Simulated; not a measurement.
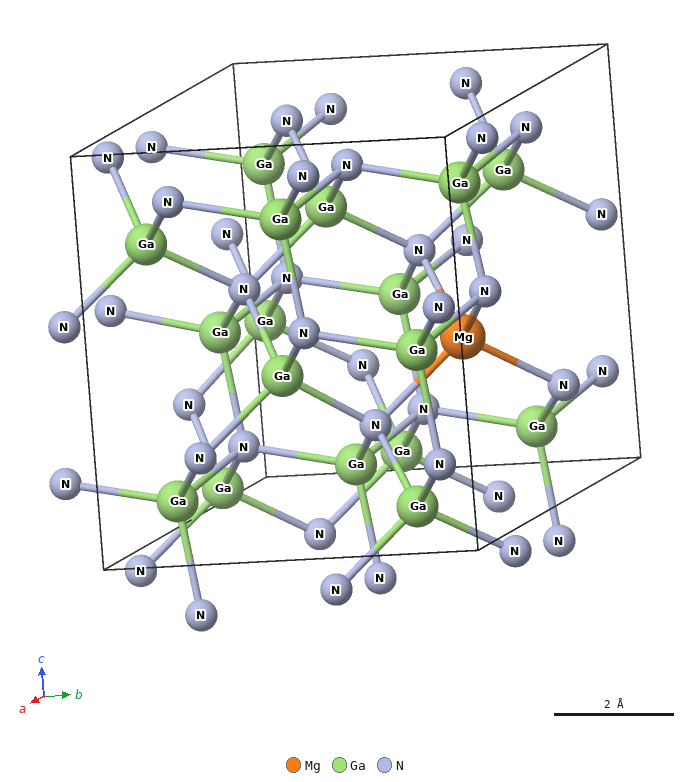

Fig. 1: The structure as given in the input (ball-and-stick view of the cell of the calculation, seen slightly off an axis; bonded neighbours outside the cell are drawn too). Near neighbours in the crystal (not all of them lie inside the picture): Mg has 4 N at 2.04 to 2.10 Å; Ga has 4 N at 1.89 to 1.99 Å; N has 3 Ga at 1.89 to 1.98 Å and 1 Mg at 2.04 to 2.10 Å; N has 4 Ga at 1.96 to 1.99 Å.

**Geometry relaxation, with input and output: MgGa17N18 (charge −1) (part 1 of 2)**

System: MgGa17N18 (defect cell, 36 atoms in the cell, total charge −1).
Method: DFT, PBE, plane waves, PAW, no spin polarisation.

The structure derives from a Materials Project entry. It belongs to a series of runs on one base structure; here: Mg on a Ga site (b), charge -1, atoms relaxed at the host's cell.

### Input file
```yaml
crystal:
  lattice:
    - [-4.8275562051, 2.7871908745, 5.2431683835]
    - [0.0, -5.5743817491, 5.2431683835]
    - [4.8275562051, 2.7871908745, 5.2431683835]
  atoms:
    - { symbol: Mg, position: [0.3837815177, 0.7264115724, 0.3910416897] }
    - { symbol: Ga, position: [0.7199482372, 0.3901801707, 0.3880767911] }
    - { symbol: Ga, position: [0.0549736437, 0.7211110534, 0.7219021917] }
    - { symbol: Ga, position: [0.0550214719, 0.0553655704, 0.3875427267] }
    - { symbol: Ga, position: [0.3843825198, 0.3905171461, 0.7223529119] }
    - { symbol: Ga, position: [0.719933824, 0.7215443705, 0.0567472557] }
    - { symbol: Ga, position: [0.719504889, 0.0554391617, 0.7219623378] }
    - { symbol: Ga, position: [0.054035945, 0.3895343477, 0.0560864732] }
    - { symbol: Ga, position: [0.3843765071, 0.0558240697, 0.0570739318] }
    - { symbol: Ga, position: [0.7766769947, 0.7785779257, 0.4452374002] }
    - { symbol: Ga, position: [0.1110230622, 0.4435829251, 0.4466677127] }
    - { symbol: Ga, position: [0.4456823594, 0.7784068088, 0.7757136523] }
    - { symbol: Ga, position: [0.4456279856, 0.1091004559, 0.4450150207] }
    - { symbol: Ga, position: [0.7771820556, 0.444125874, 0.7771647991] }
    - { symbol: Ga, position: [0.1110364247, 0.7800288458, 0.1102408519] }
    - { symbol: Ga, position: [0.1112074633, 0.1104141496, 0.7770635982] }
    - { symbol: Ga, position: [0.4466756069, 0.4434289247, 0.1100396874] }
    - { symbol: Ga, position: [0.7771669532, 0.1105205267, 0.1107726442] }
    - { symbol: "N", position: [0.513552919, 0.8541424046, 0.5241953571] }
    - { symbol: "N", position: [0.8459648676, 0.5143283722, 0.5141470816] }
    - { symbol: "N", position: [0.1804749322, 0.8473878375, 0.8462620227] }
    - { symbol: "N", position: [0.1804645451, 0.1796568243, 0.5140060182] }
    - { symbol: "N", position: [0.5135504139, 0.51427141, 0.8464193085] }
    - { symbol: "N", position: [0.8459632203, 0.8475254952, 0.1809400193] }
    - { symbol: "N", position: [0.8470351696, 0.1809055827, 0.84752575] }
    - { symbol: "N", position: [0.1810246324, 0.5149184187, 0.1815272226] }
    - { symbol: "N", position: [0.5135405569, 0.17981274, 0.1808791602] }
    - { symbol: "N", position: [0.5765002984, 0.5624961252, 0.2286777561] }
    - { symbol: "N", position: [0.90232249, 0.2371804954, 0.2372187621] }
    - { symbol: "N", position: [0.2308682024, 0.5602001817, 0.5740321953] }
    - { symbol: "N", position: [0.2273185404, 0.9133309477, 0.2305611722] }
    - { symbol: "N", position: [0.5692453893, 0.2392050766, 0.5708463552] }
    - { symbol: "N", position: [0.9023267035, 0.5706590189, 0.9037408444] }
    - { symbol: "N", position: [0.9043104398, 0.9042206296, 0.5707611422] }
    - { symbol: "N", position: [0.2357809519, 0.237313248, 0.9038706331] }
    - { symbol: "N", position: [0.5692482641, 0.9042855693, 0.9057716222] }
  host:
    lattice:
      - [3.2183708034, 0.0, 0.0]
      - [-1.6091854017, 2.7871908745, 0.0]
      - [0.0, 0.0, 5.2431683835]
    atoms:
      - { symbol: Ga, position: [0.6666666667, 0.3333333333, 0.4991348592] }
      - { symbol: Ga, position: [0.3333333333, 0.6666666667, 0.9991348592] }
      - { symbol: "N", position: [0.6666666667, 0.3333333333, 0.8758651408] }
      - { symbol: "N", position: [0.3333333333, 0.6666666667, 0.3758651408] }
total_charge: -1
basis:
  ecutwfc: 420
  xc_grid: 2
kpoints:
  mp_grid: { grid: [1, 1, 1], shift: [0.0, 0.0, 0.0] }
hamiltonian:
  xc: pbe
scf:
  occupations: { method: gaussian, width: 0.01 }
output:
  forces: true
  stress: false
  eigenvalues: true
  charged_corrections:
    defect_position: [0.38860051, 0.72193384, 0.38860051]
    epsilon: [[10.4931, 0.0, 0.0], [0.0, 10.4931, 0.0], [0.0, 0.0, 11.6888]]
relax:
  adjacent_minimum: "off"
  f_tol: 0.025
  max_steps: 45
```

Run on 4 threads of Intel Xeon (Granite Rapids), 32 GiB of memory available, shared host.

Launch command:
```bash
dft run input.yaml --threads 4 --pin off --max-ram 8192MiB --backend cpu --events-out ev --progress --plain --runs-dir out
```

### What the program printed
```
Engine: dft, x86_64-unknown-linux-gnu
Pseudopotentials: kind: paw
Pseudopotential: Mg, paw, valence charge 10, recommended cutoff 420 eV (normal), Mg.paw
Pseudopotential: Ga, paw, valence charge 13, recommended cutoff 420 eV (normal), Ga.paw
Pseudopotential: N, paw, valence charge 5, recommended cutoff 420 eV (normal), N.paw
Functional definition: PBE
  parameter kappa = 0.804
  parameter beta = 0.06672455060314922
  exchange = pbe_x(kappa = kappa, mu = beta*pi^2/3)
  correlation = pbe_c(beta = beta)
Crystal: 36 atoms, lattice volume = 423.291 Å³
Basis set: ecut = 420 eV, 8267 PW (Γ), exchange–correlation on 108×108×108 points (8 copies of the dense FFT grid, shifted against one another)
Bands: 197, of which v1, the nominal top of the filled ones, is band 161 counted from 1 (160 counted from 0)
Symmetry: 1 space group operations
Space group: P1 (ITA 1), of the structure as read, at distance tolerance 7.5e-5 Å
k-points: 1
Non-local potential: Mg, projectors of the file, l = 0: 3, l = 1: 2, l = 2: 1
Non-local potential: Ga, projectors of the file, l = 0: 2, l = 1: 2, l = 2: 3, l = 3: 1
Non-local potential: N, projectors of the file, l = 0: 2, l = 1: 2, l = 2: 1
PAW form: soft (Blöchl's): semilocal exchange-correlation on the pseudo side does not see the compensation charge
PAW one-centre angular grid: Mg, 110 points (default); XC on 64 Gauss nodes
PAW one-centre angular grid: Ga, 590 points (default); XC on 64 Gauss nodes
PAW one-centre angular grid: N, 110 points (default); XC on 64 Gauss nodes
Initial density: superposition of atomic densities (neutral atoms scaled as one to the charged cell's electrons: chi_scale 0, normalization atom), corrected by the library's trained network
Initial wavefunctions: pseudopotential atomic-orbital guess
Functional: x = pbe(κ = 0.804, μ = 0.2195149727645171), c = pbe(β = 0.06672455060314922)
SCF iter   1: F=—  HF=-73149.807841 eV  |F-HF|=—  |Δ(HF+E_count)|=         —  Δρ=1.43e-2  dr2=6.58e-1  ethr=1.77e-3  ⟨swp⟩=6.0  Hψ=828  notcnv=0  defer=1
preconditioner: auto → Resta (q_TF=auto, 2.607 Å⁻¹)  ε∞=5.0  [insulator: Δε(μ)=1.685 eV  Ē_g=16.018 eV  σ=0.010 eV  W_gap=1.00  n_scr=130 (ndim 8)  ℏωp=32.0 eV  f_vac=0.010  D(μ)=0.00/eV (n_scr^D=0)  ε∞_Penn≈5.0]
SCF iter   2: F=—  HF=-73149.598497 eV  |F-HF|=—  |Δ(HF+E_count)|=   2.09e-1  Δρ=4.67e-3  dr2=5.89e-2  ethr=2.04e-4  ⟨swp⟩=2.0  Hψ=374  notcnv=0  defer=28
SCF iter   3: F=—  HF=-73149.575287 eV  |F-HF|=—  |Δ(HF+E_count)|=   2.32e-2  Δρ=2.49e-3  dr2=2.07e-2  ethr=1.83e-5  ⟨swp⟩=2.0  Hψ=332  notcnv=0  defer=28
SCF iter   4: F=—  HF=-73149.575911 eV  |F-HF|=—  |Δ(HF+E_count)|=   6.24e-4  Δρ=7.52e-4  dr2=1.24e-3  ethr=6.43e-6  ⟨swp⟩=2.0  Hψ=333  notcnv=0  defer=28
SCF iter   5: F=—  HF=-73149.577592 eV  |F-HF|=—  |Δ(HF+E_count)|=   1.68e-3  Δρ=2.64e-4  dr2=2.00e-4  ethr=3.87e-7  ⟨swp⟩=2.0  Hψ=334  notcnv=0  defer=28
SCF iter   6: F=—  HF=-73149.577756 eV  |F-HF|=—  |Δ(HF+E_count)|=   1.64e-4  Δρ=6.64e-5  dr2=2.09e-5  ethr=6.23e-8  ⟨swp⟩=2.0  Hψ=334  notcnv=0  defer=28
SCF iter   7: F=-73149.577770 eV  HF=-73149.577776 eV  |F-HF|=6.24e-6  |Δ(HF+E_count)|=   2.04e-5  Δρ=5.32e-5  dr2=1.30e-5  ethr=4.85e-9  ⟨swp⟩=11.0  Hψ=919  notcnv=0
SCF 1 converged in 7 iterations: F = -73149.577770 eV  dr2 = 1.30e-5
  greatest PAW one-centre occupation: 1.000 electrons in one spin orbital (limit 2), on the Mg atom at site 0 (counted from 0), in its partial waves of l = 0
relax step   1: F+E_penalty+E_count = -73149.57777003 eV  Δ(F+E_penalty+E_count) = +0.000e0 eV  max|allowed force component| = 9.561e-1 eV/Å  Δτ_max = 0.0000 Å  (7 SCF iters, dr2 threshold 1.56e-5 eV, accepted)
Initial density: handed on by an earlier stage of this run
Initial wavefunctions: those handed on with the density
iter 1 solved again at ethr=3.05e-6 eV; its pass at ethr=3.10e-3 eV (dr2=9.83e-3 eV) is discarded
SCF iter   1: F=—  HF=-73149.638142 eV  |F-HF|=—  |Δ(HF+E_count)|=         —  Δρ=1.90e-3  dr2=1.01e-2  ethr=3.05e-6  ⟨swp⟩=2.0  Hψ=635  notcnv=0  defer=28
preconditioner: auto → Resta (q_TF=auto, 2.607 Å⁻¹)  ε∞=4.8  [insulator: Δε(μ)=1.701 eV  Ē_g=16.321 eV  σ=0.010 eV  W_gap=1.00  n_scr=130 (ndim 8)  ℏωp=32.0 eV  f_vac=0.018  D(μ)=0.00/eV (n_scr^D=0)  ε∞_Penn≈4.8]
SCF iter   2: F=—  HF=-73149.636071 eV  |F-HF|=—  |Δ(HF+E_count)|=   2.07e-3  Δρ=9.60e-4  dr2=2.66e-3  ethr=3.05e-6  ⟨swp⟩=2.0  Hψ=222  notcnv=0  defer=28
SCF iter   3: F=—  HF=-73149.635623 eV  |F-HF|=—  |Δ(HF+E_count)|=   4.47e-4  Δρ=3.12e-4  dr2=4.06e-4  ethr=8.26e-7  ⟨swp⟩=2.0  Hψ=337  notcnv=0  defer=28
SCF iter   4: F=-73149.635536 eV  HF=-73149.635543 eV  |F-HF|=6.39e-6  |Δ(HF+E_count)|=   8.05e-5  Δρ=7.81e-5  dr2=2.97e-5  ethr=1.77e-8  ⟨swp⟩=10.0  Hψ=945  notcnv=0
SCF 2 converged in 4 iterations: F = -73149.635536 eV  dr2 = 2.97e-5
relax step   2: F+E_penalty+E_count = -73149.63553619 eV  Δ(F+E_penalty+E_count) = -5.777e-2 eV  max|allowed force component| = 5.015e-1 eV/Å  Δτ_max = 0.0272 Å  (4 SCF iters, dr2 threshold 5.71e-5 eV, accepted)
SCF iter   1: F=—  HF=-73149.660861 eV  |F-HF|=—  |Δ(HF+E_count)|=         —  Δρ=1.49e-3  dr2=7.24e-3  ethr=1.93e-5  ⟨swp⟩=3.0  Hψ=408  notcnv=0  defer=28
preconditioner: auto → Resta (q_TF=auto, 2.607 Å⁻¹)  ε∞=4.8  [insulator: Δε(μ)=1.721 eV  Ē_g=16.321 eV  σ=0.010 eV  W_gap=1.00  n_scr=130 (ndim 8)  ℏωp=32.0 eV  f_vac=0.019  D(μ)=0.00/eV (n_scr^D=0)  ε∞_Penn≈4.8]
SCF iter   2: F=—  HF=-73149.659184 eV  |F-HF|=—  |Δ(HF+E_count)|=   1.68e-3  Δρ=7.52e-4  dr2=1.89e-3  ethr=2.25e-6  ⟨swp⟩=2.0  Hψ=259  notcnv=0  defer=28
SCF iter   3: F=—  HF=-73149.658872 eV  |F-HF|=—  |Δ(HF+E_count)|=   3.12e-4  Δρ=2.19e-4  dr2=2.10e-4  ethr=5.86e-7  ⟨swp⟩=2.0  Hψ=337  notcnv=0  defer=28
SCF iter   4: F=—  HF=-73149.658837 eV  |F-HF|=—  |Δ(HF+E_count)|=   3.50e-5  Δρ=7.26e-5  dr2=1.86e-5  ethr=6.51e-8  ⟨swp⟩=2.0  Hψ=312  notcnv=0  defer=28
SCF iter   5: F=-73149.658838 eV  HF=-73149.658840 eV  |F-HF|=2.25e-6  |Δ(HF+E_count)|=   2.96e-6  Δρ=2.34e-5  dr2=2.19e-6  ethr=4.88e-9  ⟨swp⟩=11.0  Hψ=901  notcnv=0
SCF 3 converged in 5 iterations: F = -73149.658838 eV  dr2 = 2.19e-6
relax step   3: F+E_penalty+E_count = -73149.65883775 eV  Δ(F+E_penalty+E_count) = -2.330e-2 eV  max|allowed force component| = 1.057e-2 eV/Å  Δτ_max = 0.0225 Å  (5 SCF iters, dr2 threshold 1.57e-5 eV, accepted)
iter 1 solved again at ethr=6.79e-10 eV; its pass at ethr=3.10e-3 eV (dr2=2.19e-6 eV) is discarded
SCF iter   1: F=—  HF=-73149.659036 eV  |F-HF|=—  |Δ(HF+E_count)|=         —  Δρ=2.34e-5  dr2=2.19e-6  ethr=6.79e-10  ⟨swp⟩=1.0  Hψ=462  notcnv=0
preconditioner: auto → Resta (q_TF=auto, 2.607 Å⁻¹)  ε∞=4.8  [insulator: Δε(μ)=1.722 eV  Ē_g=16.320 eV  σ=0.010 eV  W_gap=1.00  n_scr=130 (ndim 8)  ℏωp=32.0 eV  f_vac=0.019  D(μ)=0.00/eV (n_scr^D=0)  ε∞_Penn≈4.8]
SCF iter   2: F=—  HF=-73149.658839 eV  |F-HF|=—  |Δ(HF+E_count)|=   1.97e-4  Δρ=8.94e-6  dr2=4.30e-7  ethr=6.79e-10  ⟨swp⟩=2.0  Hψ=325  notcnv=0
SCF iter   3: F=—  HF=-73149.658839 eV  |F-HF|=—  |Δ(HF+E_count)|=   9.99e-8  Δρ=6.06e-6  dr2=2.13e-7  ethr=3.11e-11  ⟨swp⟩=5.0  Hψ=707  notcnv=0
SCF iter   4: F=—  HF=-73149.658840 eV  |F-HF|=—  |Δ(HF+E_count)|=   1.28e-7  Δρ=4.51e-6  dr2=1.01e-7  ethr=6.62e-11  ⟨swp⟩=2.0  Hψ=312  notcnv=0
SCF iter   5: F=-73149.658840 eV  HF=-73149.658840 eV  |F-HF|=4.37e-10  |Δ(HF+E_count)|=   1.15e-8  Δρ=9.58e-7  dr2=5.23e-9  ethr=3.11e-11  ⟨swp⟩=3.0  Hψ=523  notcnv=0
SCF 4 converged in 5 iterations: F = -73149.658840 eV  dr2 = 5.23e-9
relax step   4: F+E_penalty+E_count = -73149.65883962 eV  Δ(F+E_penalty+E_count) = -1.875e-6 eV  max|allowed force component| = 1.056e-2 eV/Å  Δτ_max = 0.0000 Å  (5 SCF iters, accepted)
```

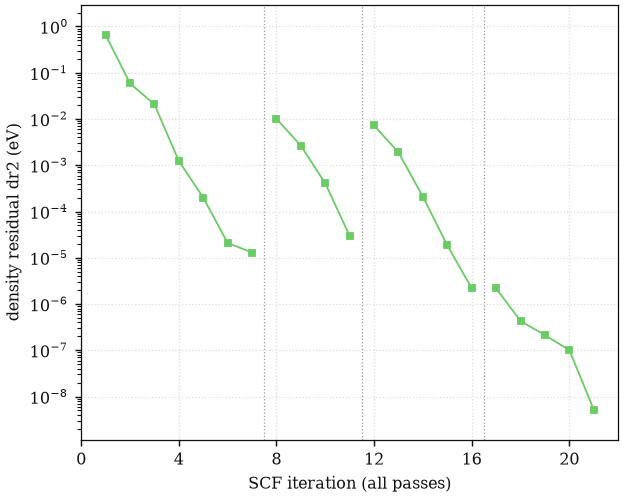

Fig. 2: Convergence of the self-consistent field: density residual dr2 against the SCF iteration. The dotted lines part the SCF passes of the relaxation: geometry steps, rejected trials and re-solves on a re-selected basis. The passes take 7, 4, 5 and 5 iterations.

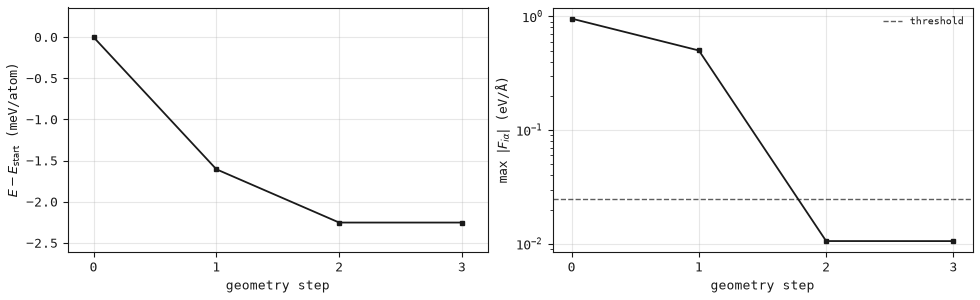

Fig. 3: Progress of the relaxation, step by step (the first geometry is step 0 here and step 1 in the log).

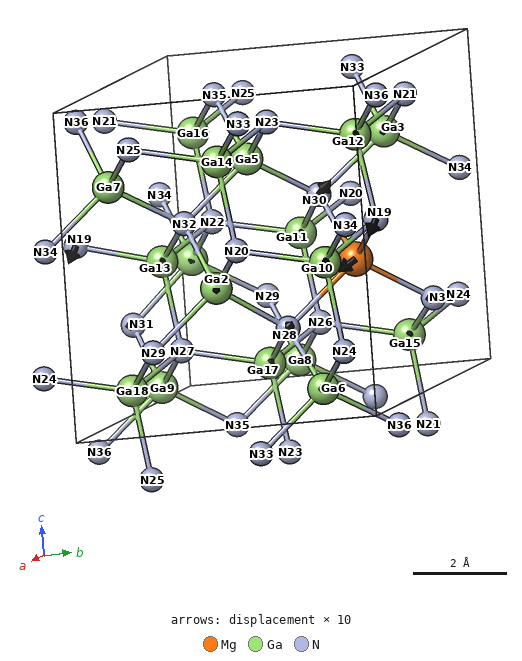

Fig. 4: The starting structure with the displacements as black arrows, magnified 10 times (ball-and-stick view of the cell of the calculation, with bonded neighbours outside it, seen slightly off an axis). The atom that moves furthest is Mg1 (0.049 Å). Largest moves by element: Mg 0.049 Å, N 0.046 Å, Ga 0.013 Å. The lattice vectors keep their values. Distances before and after: Mg1–N28 2.104 → 2.043 Å, Ga10–N19 1.981 → 1.930 Å, Ga3–N30 1.970 → 1.920 Å, Ga12–N19 1.889 → 1.930 Å. Among the angles that change: N28–Mg1–N30 107.2° → 110.3°, Mg1–N30–Ga3 105.2° → 108.1°, Ga12–N19–Ga13 114.0° → 111.7°. After 3 geometry steps the energy has fallen by 2.3 meV per atom. Largest force component: 0.96 eV/Å at the start, 0.011 eV/Å at the end. (Atoms are counted from 1 in the order of the input.)

```
SCF converged after 5 iterations
Free energy (F): -73149.658840 eV
Harris-Foulkes:  -73149.658840 eV  (|F-HF|=4.37e-10)
Internal energy: -73149.658840 eV  (E = F + TS)
E sigma→0 (E₀):  -73149.658840 eV
Fermi energy:    10.150084 eV
--- Per-component energies (eV) ---
  E_band       = -509.489129
  E_kinetic    = 4422.150460
  E_local      = -35427.152667  (includes V_loc(G=0)·N_el)
  E_nonlocal   = 8208.901234
  E_hartree    = 16091.795206
  E_xc         = -2283.354138
  E_vxc        = -2400.387571  (∫ρ·V_xc dr)
  E_paw        = -36474.578106  (= ΣΔE_a)
  E_vpaw       = -7496.591609  (= ΣTr[D̂ρ^β])
  E_aug_tail   = 0.001258  (compensation charges beyond the density's cutoff)
  E_ewald      = -27687.422086
  E_smearing   = -0.000000  (= −TS)
  E_closure    = -0.000000  (closes the sum)
  E_deformation_potential = -17.345602  (in the stress; not in F)
  Σ components = -73149.658840   (vs F -73149.658840, Δ=0.00e0)
```

The PBE relaxation behind this (36 atoms in its input) took 6.4 s (wall time) on 4 threads of Intel Xeon 6975P-C (Granite Rapids). The machine was shared, so the time is rough. The program was a development build.
